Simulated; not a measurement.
# CH₃Si (doublet): one geometry, many settings at a displaced geometry (v2)

Aim: run CH₃Si (doublet) at one geometry under a spread of methods and options, and see what each costs and gives.

Program: an electronic-structure code, Gaussian basis. Level of theory: the settings change from run to run. These are calculated values, not measurements.

21 further runs of the same task are left out: 7 that didn't finish, 14 set aside as unsound or not needed.

### 1 The system

The geometry is a PBE0/def2-TZVP stationary point (not a proven minimum) with its atoms shifted at random (size 0.100 Å).

5 atoms, charge 0, spin multiplicity 2.

Atoms are counted from 1 here; the program's logs count them from 0.

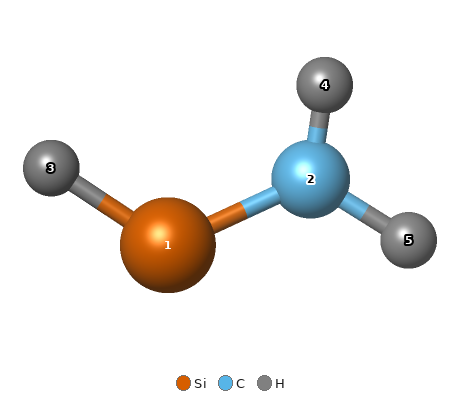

The structure; silicon orange, carbon blue, hydrogen grey; atoms are numbered from 1 in the order of the file.

### 2 BCCD on ROHF/6-31G*

Input file in.yaml:

```yaml
crystal:
  periodic: [false, false, false]
  atoms:
    - {symbol: Si, position_ang: [0.050637, -0.086630, 0.554883]}
    - {symbol: C, position_ang: [-0.114237, 0.098889, -1.128877]}
    - {symbol: H, position_ang: [-0.037617, 1.076663, 1.469096]}
    - {symbol: H, position_ang: [0.045492, 1.001655, -1.567259]}
    - {symbol: H, position_ang: [-0.057567, -0.842808, -1.911434]}
basis:
  gaussian: {orbitals: "6-31G*"}
magnetization: {spin_polarized: false, initial_magnetization: 1}
correlation: {method: bccd, electrons: outside_noble_gas}
accuracy: high
```

Launch:

```
$ dft run in.yaml --threads 1 --pin off --events-out ev --progress --plain --max-ram 2393MiB
```

Standard output:

```text
Functional definition: HF
  name "HF"
  cite "Fock, Z. Phys. 61, 126 (1930) doi:10.1007/BF01340294"
  parent pbe
  exchange = exact_x
  correlation = 0
835 factors; integrals over basis functions are off by at most 3.2e-9 eV
mean field evaluation 1: about -8934.0513 eV, gradient 2.4e1 eV
mean field evaluation 2: about -8934.0775 eV, gradient 2.4e1 eV
mean field evaluation 4: about -8936.1476 eV, gradient 2.7e0 eV
mean field evaluation 8: about -8936.2201 eV, gradient 2.7e-1 eV
mean field evaluation 16: about -8936.2213 eV, gradient 1.9e-8 eV
mean field evaluation 32: about -8934.7163 eV, gradient 1.0e1 eV
mean field evaluation 64: about -8935.5393 eV, gradient 1.1e-1 eV
mean field evaluation 96: about -8935.5552 eV, gradient 2.6e-1 eV
mean field evaluation 128: about -8935.5398 eV, gradient 1.4e-1 eV
mean field -8936.22131041 eV, -328.4000759691 hartree, gradient 1.9e-8 eV, S^2 0.750000; 2 other end points of the search recorded, 0 dependent functions left out
mean field evaluation 160: about -8935.7616 eV, gradient 5.0e-1 eV
6 core orbitals not correlated: weight in the atoms' cores, before any rotation towards them, 1.000 or more for the frozen orbitals, at most 0.000 for the correlated occupied ones
reference -8936.22131041 eV, -328.4000759691 hartree; 6, 5 occupied and 28, 29 virtual orbitals, 835 factors
second order -5.49187867 eV of doubles, -0.03119169 eV of singles
cycle   1  -5.95962573 eV  change   -4.4e-1 eV  update   8.0e-2
cycle   2  -6.22636730 eV  change   -2.7e-1 eV  update   3.4e-2
cycle   3  -6.28196748 eV  change   -5.6e-2 eV  update   1.7e-2
cycle   4  -6.28890426 eV  change   -6.9e-3 eV  update   8.2e-3
cycle   5  -6.28567517 eV  change    3.2e-3 eV  update   4.8e-3
cycle   6  -6.28693230 eV  change   -1.3e-3 eV  update   2.9e-3
cycle   7  -6.28640377 eV  change    5.3e-4 eV  update   1.4e-3
cycle   8  -6.28641485 eV  change   -1.1e-5 eV  update   6.9e-4
cycle   9  -6.28623265 eV  change    1.8e-4 eV  update   4.2e-4
cycle  10  -6.28612416 eV  change    1.1e-4 eV  update   2.7e-4
cycle  11  -6.28609749 eV  change    2.7e-5 eV  update   1.4e-4
cycle  12  -6.28604641 eV  change    5.1e-5 eV  update   7.1e-5
cycle  13  -6.28604420 eV  change    2.2e-6 eV  update   4.1e-5
cycle  14  -6.28602709 eV  change    1.7e-5 eV  update   2.5e-5
cycle  15  -6.28603181 eV  change   -4.7e-6 eV  update   1.6e-5
cycle  16  -6.28603762 eV  change   -5.8e-6 eV  update   9.6e-6
cycle  17  -6.28603710 eV  change    5.2e-7 eV  update   5.2e-6
cycle  18  -6.28603991 eV  change   -2.8e-6 eV  update   2.3e-6
cycle  19  -6.28603956 eV  change    3.6e-7 eV  update   1.0e-6
cycle  20  -6.28604013 eV  change   -5.7e-7 eV  update   4.9e-7
cycle  21  -6.28604024 eV  change   -1.1e-7 eV  update   3.0e-7
cycle  22  -6.28604014 eV  change    1.0e-7 eV  update   2.1e-7
cycle  23  -6.28604034 eV  change   -2.0e-7 eV  update   1.5e-7
cycle  24  -6.28604034 eV  change    5.1e-9 eV  update   9.5e-8
cycle  25  -6.28604032 eV  change    1.3e-8 eV  update   7.0e-8
cycle  26  -6.28604036 eV  change   -3.6e-8 eV  update   4.4e-8
cycle  27  -6.28604037 eV  change   -1.1e-8 eV  update   3.4e-8
cycle  28  -6.28603979 eV  change    5.8e-7 eV  update   2.9e-7
cycle  29  -6.28603967 eV  change    1.1e-7 eV  update   1.4e-7
cycle  30  -6.28603954 eV  change    1.4e-7 eV  update   6.9e-8
cycle  31  -6.28603949 eV  change    4.4e-8 eV  update   4.2e-8
cycle  32  -6.28603951 eV  change   -1.5e-8 eV  update   2.2e-8
cycle  33  -6.28603950 eV  change    8.2e-9 eV  update   1.1e-8
cycle  34  -6.28603950 eV  change   -3.5e-9 eV  update   4.1e-9
cycle  35  -6.28603950 eV  change   9.4e-10 eV  update   1.9e-9
cycle  36  -6.28603950 eV  change  -5.4e-10 eV  update  9.2e-10
Total energy: -8942.50734991 eV, -328.6310836600 hartree
```

Wall time 6 s (1 thread of Arm Neoverse V1, shared host).

From the report: correlation -6.2860 eV; largest double amplitude 0.15.

### 3 CCSD/cc-pVDZ

in.yaml, as its differences from that of step 2:

```diff
@@ -9,5 +9,6 @@
 basis:
-  gaussian: {orbitals: "6-31G*"}
+  gaussian: {orbitals: cc-pVDZ}
 magnetization: {spin_polarized: false, initial_magnetization: 1}
-correlation: {method: bccd, electrons: outside_noble_gas}
-accuracy: high
+hamiltonian: {xc: {name: PBE}}
+correlation: {method: ccsd, electrons: outside_noble_gas}
+scf: {lower_state_search: full}
```

Same command.

Standard output:

```text
Functional definition: PBE
  name "PBE"
  cite "Perdew, Burke & Ernzerhof, Phys. Rev. Lett. 77, 3865 (1996) doi:10.1103/PhysRevLett.77.3865"
  parent pbe
  parameter kappa = 0.804
  parameter beta = 0.06672455060314922
  exchange = pbe_x(kappa = kappa, mu = beta*pi^2/3)
  correlation = pbe_c(beta = beta)
445 factors; integrals over basis functions are off by at most 1.4e-3 eV
mean field evaluation 1: about -8942.8443 eV, gradient 6.3e1 eV
mean field evaluation 2: about -8942.8402 eV, gradient 6.3e1 eV
mean field evaluation 4: about -8951.0303 eV, gradient 2.5e1 eV
mean field evaluation 8: about -8954.3471 eV, gradient 4.3e-1 eV
mean field evaluation 16: about -8954.3481 eV, gradient 1.1e-4 eV
mean field evaluation 32: about -8954.3371 eV, gradient 6.0e-1 eV
mean field evaluation 64: about -8954.3468 eV, gradient 2.8e-1 eV
mean field evaluation 96: about -8954.3481 eV, gradient 3.7e-2 eV
mean field evaluation 128: about -8950.8598 eV, gradient 3.0e1 eV
mean field evaluation 160: about -8954.3481 eV, gradient 9.8e-5 eV
mean field -8954.34811667 eV, -329.0662238124 hartree, gradient 5.7e-6 eV, S^2 0.750000; 9 other end points of the search recorded, 0 dependent functions left out
mean field evaluation 192: about -8936.6664 eV, gradient 3.5e0 eV
mean field evaluation 224: about -8936.4476 eV, gradient 1.6e0 eV
6 core orbitals not correlated: weight in the atoms' cores, before any rotation towards them, 1.000 or more for the frozen orbitals, at most 0.000 for the correlated occupied ones
reference -8936.31515984 eV, -328.4035248721 hartree; 6, 5 occupied and 35, 36 virtual orbitals, 445 factors
second order -6.50876915 eV of doubles, -0.33704043 eV of singles
cycle   1  -7.02766870 eV  change   -1.9e-1 eV  update   7.7e-2
cycle   2  -7.26821091 eV  change   -2.4e-1 eV  update   2.9e-2
cycle   3  -7.34338341 eV  change   -7.5e-2 eV  update   1.4e-2
cycle   4  -7.34826528 eV  change   -4.9e-3 eV  update   6.4e-3
cycle   5  -7.34889528 eV  change   -6.3e-4 eV  update   3.6e-3
cycle   6  -7.34845672 eV  change    4.4e-4 eV  update   2.0e-3
cycle   7  -7.34923796 eV  change   -7.8e-4 eV  update   9.7e-4
cycle   8  -7.34916346 eV  change    7.4e-5 eV  update   5.8e-4
cycle   9  -7.34906028 eV  change    1.0e-4 eV  update   3.9e-4
cycle  10  -7.34919675 eV  change   -1.4e-4 eV  update   2.1e-4
cycle  11  -7.34919370 eV  change    3.0e-6 eV  update   7.8e-5
cycle  12  -7.34920485 eV  change   -1.1e-5 eV  update   3.3e-5
cycle  13  -7.34918596 eV  change    1.9e-5 eV  update   1.4e-5
cycle  14  -7.34918370 eV  change    2.3e-6 eV  update   5.5e-6
Total energy: -8943.66434354 eV, -328.6736023915 hartree
```

Wall time 7 s (1 thread of Arm Neoverse V1, shared host).

From the report: correlation -7.3492 eV; T1 0.023; largest double amplitude 0.14. The orbitals are Kohn-Sham ones, so correlation energy and T1 don't compare with those on Hartree-Fock orbitals.

### 4 NEVPT4(SD)(1,8)/6-31G

in.yaml, as its differences from that of step 3:

```diff
@@ -9,6 +9,4 @@
 basis:
-  gaussian: {orbitals: cc-pVDZ}
+  gaussian: {orbitals: 6-31G}
 magnetization: {spin_polarized: false, initial_magnetization: 1}
-hamiltonian: {xc: {name: PBE}}
-correlation: {method: ccsd, electrons: outside_noble_gas}
-scf: {lower_state_search: full}
+correlation: {method: fic_nevpt4_sd, electrons: outside_noble_gas, active_space: {window: {electrons: 1, orbitals: 8}, states: [{multiplicity: 2, weights: [1, 1, 1, 1]}], root: 0}}
```

Same command.

Standard output:

```text
Functional definition: HF
  name "HF"
  cite "Fock, Z. Phys. 61, 126 (1930) doi:10.1007/BF01340294"
  parent pbe
  exchange = exact_x
  correlation = 0
625 factors; integrals over basis functions are off by at most 1.9e-7 eV
mean field evaluation 1: about -8933.1056 eV, gradient 2.3e1 eV
mean field evaluation 2: about -8933.1067 eV, gradient 2.3e1 eV
mean field evaluation 4: about -8934.9839 eV, gradient 2.2e0 eV
mean field evaluation 8: about -8935.0413 eV, gradient 1.2e-3 eV
mean field evaluation 16: about -8934.9877 eV, gradient 9.8e-1 eV
mean field -8935.04129061 eV, -328.3567110414 hartree, gradient 1.5e-6 eV, S^2 0.750000; 2 other end points of the search recorded, 0 dependent functions left out
reference -8935.04129061 eV, -328.3567110414 hartree; 12, 11 occupied and 16, 17 virtual orbitals, 625 factors
state -8934.75343640 eV, -328.3461325942 hartree
state -8930.80429947 eV, -328.2010044891 hartree
state -8927.61778890 eV, -328.0839023852 hartree
state -8926.53017431 eV, -328.0439332864 hartree
state -8934.75343640 eV, -328.3461325942 hartree; corrected -8939.51717127 eV, -328.5211966217 hartree
state -8930.80429947 eV, -328.2010044891 hartree; corrected -8935.52894134 eV, -328.3746318753 hartree
state -8927.61778890 eV, -328.0839023852 hartree; corrected -8932.97454027 eV, -328.2807593674 hartree
state -8926.53017431 eV, -328.0439332864 hartree; corrected -8932.39520661 eV, -328.2594692479 hartree
WARN: 4 active orbitals are nearly empty or full. The corrections depend on them more than the energy does, and are more stable in an active space without them
WARN: the results are in doubt because the series of the state at -8927.61778890 eV, -328.0839023852 hartree diverges, with the sixth order 2.94 times the fourth; more orbitals belong in the active space
WARN: the results are in doubt because the series of the state at -8926.53017431 eV, -328.0439332864 hartree diverges, with the sixth order 8.98 times the fourth; more orbitals belong in the active space
Total energy: -8939.51717127 eV, -328.5211966217 hartree
In doubt: the series of the state at -8927.61778890 eV, -328.0839023852 hartree diverges, with the sixth order 2.94 times the fourth; more orbitals belong in the active space
In doubt: the series of the state at -8926.53017431 eV, -328.0439332864 hartree diverges, with the sixth order 8.98 times the fourth; more orbitals belong in the active space
```

Wall time 3 s (1 thread of Arm Neoverse V1, shared host); peak memory 0.26 GiB.

From the report: 8 determinants; active occupations (of the averaged states) 0.25, 0.25, 0.25, 0.25, 0.00, 0.00, 0.00, 0.00. The program marks this result as in doubt; its last lines say why.

### 5 CISD/cc-pVDZ

in.yaml, as its differences from that of step 4:

```diff
@@ -9,4 +9,6 @@
 basis:
-  gaussian: {orbitals: 6-31G}
+  gaussian: {orbitals: cc-pVDZ}
 magnetization: {spin_polarized: false, initial_magnetization: 1}
-correlation: {method: fic_nevpt4_sd, electrons: outside_noble_gas, active_space: {window: {electrons: 1, orbitals: 8}, states: [{multiplicity: 2, weights: [1, 1, 1, 1]}], root: 0}}
+correlation: {active_space: {ras: {orbitals: [11, 1, 35], electrons: 23, max_holes: 2, max_particles: 2}, fixed_orbitals: true}}
+accuracy: high
+scf: {lower_state_search: off}
```

Same command.

Standard output:

```text
Functional definition: HF
  name "HF"
  cite "Fock, Z. Phys. 61, 126 (1930) doi:10.1007/BF01340294"
  parent pbe
  exchange = exact_x
  correlation = 0
these checks for a lower state are left out or cut short: stability, starts, cluster_reference, orbital_swaps, neighbouring_geometries, increment
1035 factors; integrals over basis functions are off by at most 3.8e-9 eV
mean field evaluation 1: about -8934.2687 eV, gradient 2.6e1 eV
mean field evaluation 2: about -8934.3092 eV, gradient 2.6e1 eV
mean field evaluation 4: about -8936.7301 eV, gradient 2.8e0 eV
mean field evaluation 8: about -8936.8192 eV, gradient 2.7e-1 eV
mean field evaluation 16: about -8936.8203 eV, gradient 2.3e-8 eV
mean field -8936.82034116 eV, -328.4220899434 hartree, gradient 2.3e-8 eV, S^2 0.750000; 0 other end points of the search recorded, 0 dependent functions left out
reference -8936.82034116 eV, -328.4220899434 hartree; 12, 11 occupied and 35, 36 virtual orbitals, 1035 factors
state -8943.39715071 eV, -328.6637832362 hartree
Total energy: -8943.39715071 eV, -328.6637832362 hartree
Checks for a lower state left out: stability, starts, cluster_reference, orbital_swaps, neighbouring_geometries, increment
```

Wall time 79 s (1 thread of Arm Neoverse V1, shared host); peak memory 0.25 GiB.

From the report: 380,427 determinants.

### 6 All runs side by side

Where basis and cores are those of an earlier RCCSDT(Q)/cc-pVDZ run (-8944.1166 eV), and the state is the same kind, the miss against it is given. † marks a result that the program doubts.

```
                                              level         correlated  functions  energy (eV)  from RCCSDT(Q) (meV)  time
                                BCCD on ROHF/6-31G*  outside noble gas         40   -8942.5073                         6 s
                     CCSD/cc-pVDZ (on PBE orbitals)  outside noble gas         47   -8943.6643                 452.2   7 s
NEVPT4(SD)(1,8)/6-31G (lowest root of an average) †  outside noble gas         28   -8939.5172                         3 s
                                       CISD/cc-pVDZ                all         47   -8943.3972                        79 s
```

### 7 Summary of results

| quantity | value |
| --- | --- |
| runs | 4 |
| quickest | NEVPT4(SD)(1,8)/6-31G (lowest root of an average) †, 3 s |
| slowest | CISD/cc-pVDZ, 79 s |

What this shows: Total energies in different bases, with other cores or another treatment of relativity can't be set against each other. CISD/cc-pVDZ took 27 times as long as NEVPT4(SD)(1,8)/6-31G (lowest root of an average) †; the jobs differ in more than the method. Cores frozen from Kohn-Sham orbitals shift the total energy.
